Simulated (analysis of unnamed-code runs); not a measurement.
# Polaron hop: hole on O in NiSO₄

In NiSO₄ (Cmcm) one electron was removed, and the hole traps itself on an O atom with the lattice distorted round it. The picture follows the energy (PBEsol+U, 48 atoms) while all atoms move in a straight line from the structure with the hole on one atom to that with it on another, 2.4 Å away, keeping the lowest state found at each point.

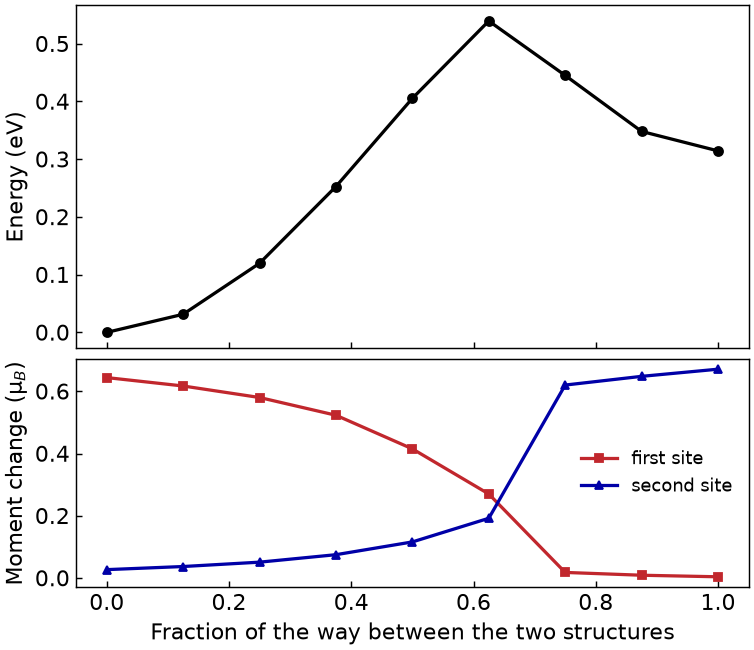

The energy rises to 0.54 eV at 0.625 of the way and the end lies 0.31 eV above the start. At the start the hole sits on the first O atom, whose moment differs from that in the host by 0.64 μB; at the end it sits on the second. At the top both atoms share it (0.27 and 0.19 μB). The straight line between the structures isn't the lowest path, and only a few of its points were run, so this is a rough figure for the barrier. Both the trapping and the barrier depend on the U that was chosen. Whether NiSO₄ takes this structure at room conditions isn't tested here.

Values given without a source come from calculations.

Wall times in the study that this comes from, which may hold more runs than are used here (PBEsol+U, spin-polarised, NiSO4, 48 atoms, k-mesh 1×1×1, cutoff 420 eV), all on 4 threads of AMD EPYC 9B45 (Zen 5), shared host:

| run | charge | runs | wall time |
| --- | --- | --- | --- |
| relaxation of atoms | 0 | 1 | 15 s |
| relaxation of atoms | +1 | 2 | 23 to 28 s each |
| SCF, from a saved state | +1 | 10 | 4.4 to 33 s each |
| SCF | +1 | 1 | 7.4 s |

Each time is that of one step. Some steps read the files of earlier runs, which need not all be listed here.
